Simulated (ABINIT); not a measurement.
# Cs2SnI6 (Fm-3m): Bethe-Salpeter spectra with ABINIT

Aim: the absorption spectrum of Cs2SnI6 (Fm-3m) with electron-hole interaction, and what each part of the kernel does.

Program: ABINIT 10.8.3. Level of theory: PBE and many-body steps on it, plane waves. Results are calculated unless marked as measured.

## 1. Set-up

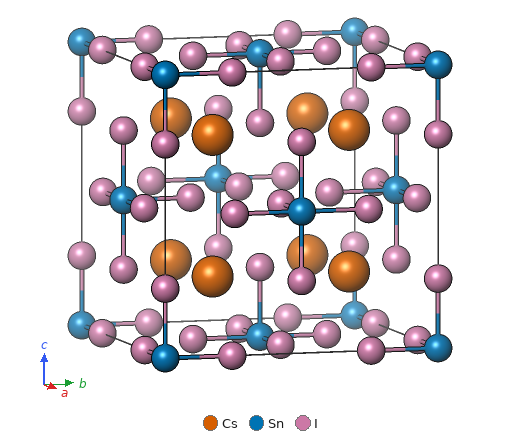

The starting structure, seen slightly off an axis (caesium orange, tin blue, iodine pink). This picture shows the conventional cell, with its axes. Some periodic images of atoms are drawn too.

As a file:

```cif
data_structure
_symmetry_space_group_name_H-M 'Fm-3m'
_symmetry_Int_Tables_number 225
_cell_length_a 11.6276
_cell_length_b 11.6276
_cell_length_c 11.6276
_cell_angle_alpha 90.000
_cell_angle_beta 90.000
_cell_angle_gamma 90.000
_cell_volume 1572.06
loop_
_atom_site_label
_atom_site_type_symbol
_atom_site_symmetry_multiplicity
_atom_site_Wyckoff_symbol
_atom_site_fract_x
_atom_site_fract_y
_atom_site_fract_z
_atom_site_occupancy
Cs1 Cs 8 c 0.25000 0.75000 0.75000 1
Sn1 Sn 4 a 0.00000 0.00000 0.00000 1
I1 I 24 e 0.24536 0.00000 0.00000 1
```

The cell and positions come from the Crystallography Open Database and are kept as given unless a step says otherwise. Spin-orbit coupling is left out unless a step names it.

## 2. Empty states on the mesh, 2×2×2 mesh, 276 bands

This step: ABINIT 10.8.3; DFT, PBE, plane waves, norm-conserving pseudopotentials.

The sums over transitions need many empty states on a uniform mesh; this step solves for them.

run.abi reads:

```
acell 3*1.0 Angstrom
rprim 
  -0.000000000000 5.813800000000 5.813800000000
  5.813800000000 -0.000000000000 5.813800000000
  5.813800000000 5.813800000000 -0.000000000000
ntypat 3
znucl 55 50 53
natom 9
typat 1 1 2 3 3 3 3 3 3
xred 
  0.250000000000 0.250000000000 0.250000000000
  0.750000000000 0.750000000000 0.750000000000
  0.000000000000 0.000000000000 0.000000000000
  0.754640000000 0.245360000000 0.245360000000
  0.245360000000 0.754640000000 0.245360000000
  0.245360000000 0.754640000000 0.754640000000
  0.754640000000 0.245360000000 0.754640000000
  0.245360000000 0.245360000000 0.754640000000
  0.754640000000 0.754640000000 0.245360000000
pp_dirpath "pseudos"
pseudos "Cs.upf, Sn.upf, I.upf"
ecut 38
ngkpt 2 2 2
nshiftk 1
shiftk 0 0 0
kptopt 1
chksymbreak 0
iscf -2
irdden 1
istwfk *1
nband 276
nbdbuf 24
tolwfr 1e-09
nstep 60
prtvol 0
indata_prefix "in"
outdata_prefix "out"
tmpdata_prefix "tmp"
```

Launch:

```
$ OMP_NUM_THREADS=1 mpirun -n 3 abinit run.abi > log
```

Numbers of over 12 decimals in the logs are rounded to 6 here.

Output:

```text
.Version 10.8.3 of ABINIT. v10.8.2 released Aug 2026.

 Symmetries : space group Fm -3 m (#225); Bravais cF (face-center cubic)
[... echo of the input left out ...]
== DATASET  1 ==================================================================
-   mpi_nproc: 3, omp_nthreads: 1 (-1 if OMP is not activated)

--- !DatasetInfo
iteration_state: {dtset: 1, }
dimensions: {natom: 9, nkpt: 3, mband: 276, nsppol: 1, nspinor: 1, nspden: 1, mpw: 29698, }
cutoff_energies: {ecut:  38.0, pawecutdg:  -1.0, }
[...]
1.11445    1.12317    1.13451    1.13451    1.13451    1.14350    1.14350    1.14350
   1.14721    1.14721    1.14721    1.18117    1.18498    1.18504    1.18956    1.18966
   1.19204    1.19736    1.19792    1.19913
 prteigrs : prtvol=0 or 1, do not print more k-points.

== END DATASET(S) ==============================================================
================================================================================

 -outvars: echo values of variables after computation  --------
            nband         276
             nkpt           3
          spgroup         225
 [... the other variables as echoed above ...]

 Calculation completed.
```

Elapsed: 11 min, on 3 MPI ranks of Arm Neoverse V2, shared host; peak memory 0.93 GiB.

This step gave:

```
gap                                                           : 0.1687 eV
k of the valence top                                          : 0, 0, 0
k of the conduction bottom                                    : 0, 0, 0
least direct gap                                              : 0.1687 eV
k points computed                                             : 3
lowest point of the top converged band, above the valence top : 25.94 eV
```

On this mesh the gap is 0.169 eV.

The density comes from a self-consistent run that is not shown.

## 3. Screening, 2×2×2 mesh, 252 bands, screening to 81.6 eV

The RPA dielectric matrix is built and inverted for each q.

This step: RPA screening on PBE, plane waves, norm-conserving pseudopotentials.

run.abi, as its differences from that of step 2:

```diff
@@ -27,10 +27,11 @@
 chksymbreak 0
-iscf -2
-irdden 1
 istwfk *1
-nband 276
-nbdbuf 24
-tolwfr 1e-09
-nstep 60
-prtvol 0
+occopt 1
+irdwfk 1
+optdriver 3
+nband 252
+ecuteps 3
+inclvkb 2
+awtr 1
+symchi 1
 indata_prefix "in"
```

Launch:

```
$ OMP_NUM_THREADS=1 mpirun -n 4 abinit run.abi > log
```

Output:

```text
.Version 10.8.3 of ABINIT. v10.8.2 released Aug 2026.

 Symmetries : space group Fm -3 m (#225); Bravais cF (face-center cubic)
[... echo of the input left out ...]
== DATASET  1 ==================================================================
-   mpi_nproc: 4, omp_nthreads: 1 (-1 if OMP is not activated)

--- !DatasetInfo
iteration_state: {dtset: 1, }
dimensions: {natom: 9, nkpt: 3, mband: 252, nsppol: 1, nspinor: 1, nspden: 1, mpw: 29698, }
cutoff_energies: {ecut:  38.0, pawecutdg:  -1.0, }
[...]
--------------------------------------------------------------------------------
[... chi0 elements left out ...]
 For q-point:  0.000010 0.000020 0.000030
  dielectric constant =  10.9951
  dielectric constant without local fields =  13.0465

  Average fulfillment of the sum rule on Im[epsilon] for q-point    1 :     35.64  [%]
[... wings left out ...]
  q-point number  2        q = ( 0.500000, 0.000000, 0.000000) [r.l.u.]
--------------------------------------------------------------------------------
[... chi0 elements left out ...]
  Average fulfillment of the sum rule on Im[epsilon] for q-point    2 :     39.04  [%]

 [... 1 further q-points ...]
```

Run time: 12 min. Hardware: 4 MPI ranks; peak memory 8.9 GiB.

Numbers from this step:

```yaml
eps_infinity_with_local_fields_on_this_mesh_along_the_program_s_q_direction: 11.00
the_same_without_local_fields: 13.05
plasma_frequency: 25.82 eV
plane_waves_in_the_screening_matrix: 645
```

Local fields lower ε∞ by 16 %. On a Γ-centred mesh this coarse the value itself is usually too large, while a short band sum pulls it down.

## 4. Self-energy, 2×2×2 mesh, 252 bands, screening to 81.6 eV

The self-energy is evaluated for the states that the input lists, and the levels follow from it, in one-shot runs by the linearised quasiparticle equation.

This step: G0W0 on PBE, plane waves, norm-conserving pseudopotentials.

run.abi, as its differences from that of step 3:

```diff
@@ -30,8 +30,15 @@
 irdwfk 1
-optdriver 3
+optdriver 4
 nband 252
+gwcalctyp 0
+ecutsigx 38
+symsigma 1
+nkptgw 1
+kptgw 
+  0.0000000000 0.0000000000 0.0000000000
+bdgw 
+  93 99
 ecuteps 3
-inclvkb 2
-awtr 1
-symchi 1
+irdscr 1
+ppmodel 1
 indata_prefix "in"
```

Output:

```text
.Version 10.8.3 of ABINIT. v10.8.2 released Aug 2026.

 Symmetries : space group Fm -3 m (#225); Bravais cF (face-center cubic)
[... echo of the input left out ...]
== DATASET  1 ==================================================================
-   mpi_nproc: 4, omp_nthreads: 1 (-1 if OMP is not activated)

--- !DatasetInfo
iteration_state: {dtset: 1, }
dimensions: {natom: 9, nkpt: 3, mband: 252, nsppol: 1, nspinor: 1, nspden: 1, mpw: 29698, }
cutoff_energies: {ecut:  38.0, pawecutdg:  -1.0, }
[...]
97   7.282 -10.998  -6.796  -2.810   0.814  -0.229  -9.865   1.133   8.415
       98   7.282 -10.998  -6.796  -2.810   0.814  -0.229  -9.865   1.133   8.415
       99   7.282 -10.998  -6.796  -2.810   0.814  -0.229  -9.865   1.133   8.415

== END DATASET(S) ==============================================================
================================================================================

 -outvars: echo values of variables after computation  --------
           etotal      0.0000000000E+00
            nband         252
             nkpt           3
          spgroup         225
 [... the other variables as echoed above ...]

 Calculation completed.
```

The job ended after 36 s (4 MPI ranks; peak memory 6.1 GiB; 2.4 min of CPU time).

Numbers from this step:

```yaml
g0w0_gap_on_the_points_computed: 1.336 eV
starting_gap_on_the_mesh: 0.1687 eV
k_of_the_valence_top: 0, 0, 0
k_of_the_conduction_bottom: 0, 0, 0
least_direct_g0w0_gap_on_the_computed_points: 1.336 eV
```

The gap on the mesh goes from 0.17 eV to 1.34 eV, a correction of +1.17 eV.

The gap opens by 1.167 eV; the next steps shift the empty bands rigidly by 1.167 eV.

## 5. Excitons

Optical absorption needs the electron-hole interaction, solved here in a basis of vertical transitions on the mesh.

This step: Bethe-Salpeter equation on PBE with a scissors shift, plane waves, norm-conserving pseudopotentials.

run.abi, as its differences from that of step 4:

```diff
@@ -30,15 +30,17 @@
 irdwfk 1
-optdriver 4
-nband 252
-gwcalctyp 0
-ecutsigx 38
-symsigma 1
-nkptgw 1
-kptgw 
-  0.0000000000 0.0000000000 0.0000000000
-bdgw 
-  93 99
+optdriver 99
+bs_calctype 1
+mbpt_sciss 1.167 eV
+bs_loband 79
+nband 106
+bs_exchange_term 1
+bs_coulomb_term 11
+bs_coupling 0
+bs_algorithm 1
+bs_freq_mesh 0 7 0.05 eV
+zcut 0.15 eV
 ecuteps 3
+ecutwfn 19
+inclvkb 2
 irdscr 1
-ppmodel 1
 indata_prefix "in"
```

Output:

```text
.Version 10.8.3 of ABINIT. v10.8.2 released Aug 2026.

 Symmetries : space group Fm -3 m (#225); Bravais cF (face-center cubic)
[... echo of the input left out ...]
== DATASET  1 ==================================================================
-   mpi_nproc: 4, omp_nthreads: 1 (-1 if OMP is not activated)

--- !DatasetInfo
iteration_state: {dtset: 1, }
dimensions: {natom: 9, nkpt: 3, mband: 106, nsppol: 1, nspinor: 1, nspden: 1, mpw: 10489, }
cutoff_energies: {ecut:  19.0, pawecutdg:  -1.0, }
electrons: {nelect:   1.90000000E+02, charge:   0.00000000E+00, occopt:   1.00000000E+00, tsmear:   1.00000000E-02, }

 Exciton: Calculation of dielectric properties by solving the Bethe-Salpeter equation
 in frequency domain and reciprocal space on a transitions basis set.
 Based on a program developed by L. Reining, V. Olevano, F. Sottile,
 S. Albrecht, and G. Onida. Incorporated in ABINIT by M. Giantomassi.

.Using double precision arithmetic ; gwpc =  8

[... cell and pseudopotentials left out ...]
--------------------------------------------------------------------------------

 ==== K-mesh for the wavefunctions ====
 Number of points in the irreducible wedge :     3
[... list of points left out ...]
 Together with 48 symmetry operations and time-reversal symmetry
 yields     8 points in the full Brillouin Zone.

 ==== Q-mesh for the screening function ====
 Number of points in the irreducible wedge :     3
[... list of points left out ...]
 Together with 48 symmetry operations and time-reversal symmetry
 yields     8 points in the full Brillouin Zone.

 vcoul_init : cutoff-mode = AUXILIARY_FUNCTION
 q-points for optical limit:   1
     1)      0.000010    0.000020    0.000030
 setmesh: FFT mesh size selected  =    45x   45x   45
          total number of points  =        91125

 ==== Fundamental parameters for the solution of the Bethe-Salpeter equation: ====
 Algorithm: Direct diagonalization.
 Dimension of the v, W matrices,  npweps  = 645
 Cutoff for the wavefunctions,    npwwfn  = 10489
 Number of k-points in the IBZ,   nkibz   = 3
 Highest empty band included,     nband   = 106
 === Spin UP ===
 Number of resonant transitions          1496
 Lowest occupied state                   79
 Highest occupied state                  95
 Lowest unoccupied state                 96
 Highest unoccupied state                106
 Minimum frequency [eV]           Emin    =   0.00
 Maximum frequency [eV]           Emax    =   7.00
 Frequency step [eV]              dE      =   0.05
 Lorentzian broadening [eV]       eta     =   0.15
 RPA L0 with KS energies and KS wavefunctions
 Scissors operator energy [eV] =          1.17
 Local fields effects (v term) included
 Excitonic effects (W term) included
 Full W_GG' included
 W is read from an external SCR file
 Resonant-only calculation (Hermitian case)

 Calculating epsilon_Macro(q-->0,w), along the following directions:
 q = (  2.019056  0.000000  0.000000) [r.l.u.]
 q = (  0.000000  2.019056  0.000000) [r.l.u.]
 q = (  0.000000  0.000000  2.019056) [r.l.u.]
 q = (  0.000000  1.748554  1.748554) [r.l.u.]
 q = (  1.748554  0.000000  1.748554) [r.l.u.]
 q = (  1.748554  1.748554  0.000000) [r.l.u.]
 Number of electrons calculated from density =  188.1345; Expected =  190.0000
 average of density, n =  0.070935
 r_s =    1.4986
 omega_plasma =   25.6913 [eV]

. Writing resonant excitonic Hamiltonian on file out_BSR; file size=   0.02 [Gb].
 Direct diagonalization of the resonant excitonic Hamiltonian, Matrix size= 1496
. Using LAPACK sequential version.
 Excitonic eigenvalues in eV up to n=   32
   1.08157   1.08252   1.08549   1.57163   1.57254   1.57411   1.79064   1.79335
   1.91855   1.91869   1.91948   2.16041   2.16174   2.21809   2.42156   2.42742
   2.45445   2.45871   2.46043   2.46050   2.46526   2.47122   2.48713   2.50870
   2.50924   2.51689   2.52113   2.54716   2.54872   2.55441   2.58251   2.58258

 First excitonic eigenvalue=    1.08 [eV]
 Last  excitonic eigenvalue=   12.68 [eV]

 GW  direct gap       1.34  0.00 [eV]
 EXC direct gap       1.08  0.00 [eV]
 EXC binding energy   0.25  0.00 [eV]

 Excitonic eigenvalues up to the GW energy gap [eV]
  1 (  1.08  0.00)
  2 (  1.08  0.00)
  3 (  1.09  0.00)

 Macroscopic dielectric function:
 omega [eV] <KS_RPA_nlf>  <GW_RPA_nlf>  <BSE>
   0.0000  11.6195   0.0000   6.3503   0.0000   6.9005   0.0000
   0.0500  11.6530   0.2547   6.3525   0.0137   6.9039   0.0213
   0.1000  11.7546   0.5255   6.3592   0.0275   6.9143   0.0428
   0.1500  11.9279   0.8307   6.3704   0.0415   6.9316   0.0648
   0.2000  12.1786   1.1942   6.3862   0.0558   6.9560   0.0876
   0.2500  12.5134   1.6497   6.4067   0.0707   6.9880   0.1114
   0.3000  12.9376   2.2475   6.4321   0.0861   7.0277   0.1365
   0.3500  13.4473   3.0665   6.4626   0.1023   7.0757   0.1633
   0.4000  14.0084   4.2306   6.4985   0.1195   7.1325   0.1923
   0.4500  14.5020   5.9265   6.5401   0.1377   7.1988   0.2238

 Writing KS-RPA macroscopic dielectric function without local fields to file: out_RPA_NLF_MDF
 Writing GW-RPA macroscopic dielectric function without local fields to file: out_GW_NLF_MDF
 Writing EXC Macroscopic dielectric function to file: out_EXC_MDF

== END DATASET(S) ==============================================================
================================================================================

 -outvars: echo values of variables after computation  --------
           etotal      0.0000000000E+00
            nband         106
             nkpt           3
          spgroup         225
 [... the other variables as echoed above ...]

 Calculation completed.
```

Elapsed: 5.8 min, on 4 MPI ranks; peak memory 1.7 GiB.

Numbers from this step:

```yaml
direct_gap_of_the_transition_levels: 1.336 eV
transitions_in_the_window: 1496
first_strong_exciton_over_a_fiftieth_of_the_strongest_listed: 1.572 eV
lowest_state: 1.082 eV
binding_of_the_lowest_state_below_the_direct_gap: 0.2544 eV
coulomb_term_of_one_mesh_cell: 0.2539 eV
```

The binding is 1.0 times the screened Coulomb term of one mesh cell (0.25 eV), so it is not shown settled.

The lowest state lies at 1.082 eV, 0.254 eV under the direct gap.

Lines within 3 meV are set at the lowest of them, and the highest group, which the list may cut short, is left out; lines within 3 meV are set at the lowest of them, and the highest group, which the list may cut short, is left out. Exciton lines, with heights relative to the strongest:

| position (eV) | lines merged | oscillator strength, relative |
| --- | --- | --- |
| 1.082 | 3 | 0.1 |
| 1.572 | 3 | 100 |
| 1.791 | 2 | 0.3 |
| 1.919 | 3 | 0.0 |
| 2.160 | 2 | 0.0 |
| 2.218 | 1 | 0.0 |

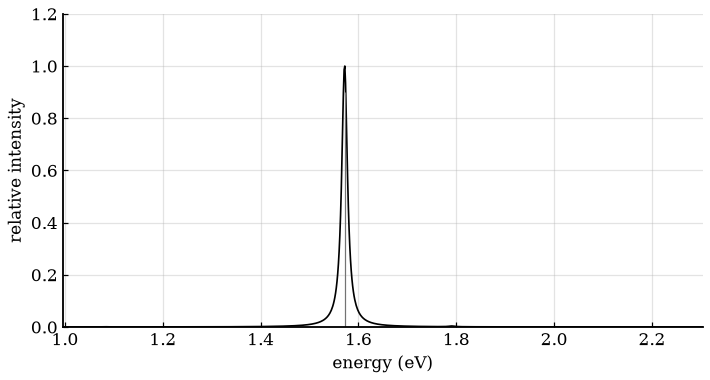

The exciton spectrum, broadened with Lorentzians of width 0.014 eV; bars mark the lines.

The ε₂ has structure finer than the step of the table below, so its rows give means over 0.5 eV, whole bins alone (the curve runs from 0 to 6.95 eV). Peaks (eV: height): BSE 1.55: 17.0, 4.65: 6.50, 5.65: 6.43, 6.35: 8.62; no electron-hole interaction 1.80: 15.9, 2.75: 3.65, 5.15: 6.37, 5.85: 7.76, 6.40: 6.35; Kohn-Sham, no shift 0.65: 15.6, 1.60: 3.64, 4.00: 6.33, 4.65: 7.75, 5.95: 8.12.

Mean over the three Cartesian directions of q; broadening 0.15 eV; transition window only. Limits: finite bands, cutoff and mesh; no spin-orbit coupling; coarse k mesh; exciton not shown settled in the k mesh. Table of ε₂ by photon energy; means over each step:

| photon energy (eV) | BSE | no electron-hole interaction | Kohn-Sham, no shift |
| --- | --- | --- | --- |
| 0.5 | 0.276 | 0.165 | 8.51 |
| 1.0 | 1.32 | 0.579 | 3.42 |
| 1.5 | 10.4 | 4.61 | 2.39 |
| 2.0 | 2.72 | 7.71 | 1.20 |
| 2.5 | 1.18 | 1.97 | 0.837 |
| 3.0 | 0.611 | 1.88 | 0.848 |
| 3.5 | 1.49 | 0.973 | 2.77 |
| 4.0 | 1.14 | 0.828 | 5.34 |
| 4.5 | 3.91 | 1.86 | 5.21 |
| 5.0 | 3.33 | 5.29 | 5.11 |
| 5.5 | 4.75 | 4.10 | 6.06 |
| 6.0 | 4.91 | 5.67 | 6.27 |
| 6.5 | 7.54 | 6.02 | 4.41 |

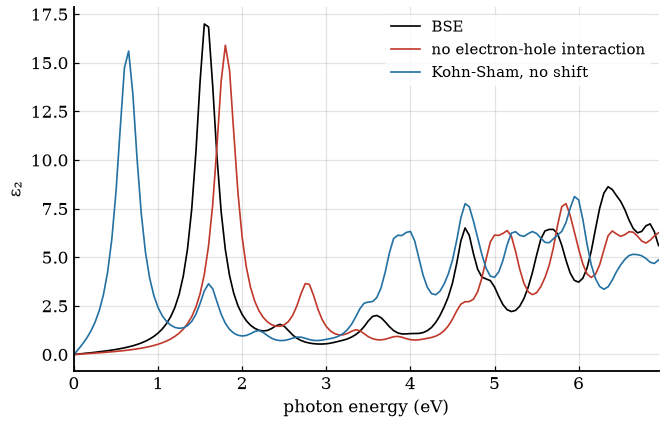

ε₂, plotted against photon energy.

[end of part 1 of 2]

[Paths, hosts, dates, memory and timing lines, banners, echoed tables and standing remarks are left out of the program output.]

[Logs are printed without paths, hosts, clocks, repeated set-up lines and the standing remarks that a program may print on its own settings, such as how far it seeks lower states.]

[Runs of the session that timed out or met a known fault of the program may be left out.]

[Hosts, paths, dates, database ids (printed as entryN), source tags and the programs' standing remarks are cut or masked in the printed files.]

[G0W0 gaps are taken among the corrected bands and points alone; a level outside them can change the order at an edge.]

[Where the unnamed code stands beside ABINIT at settings called matched, ABINIT's density can come from a denser mesh and the files from another edition; pairs whose starting gaps differed by over 0.03 eV were left out, so agreement reads better than it is.]
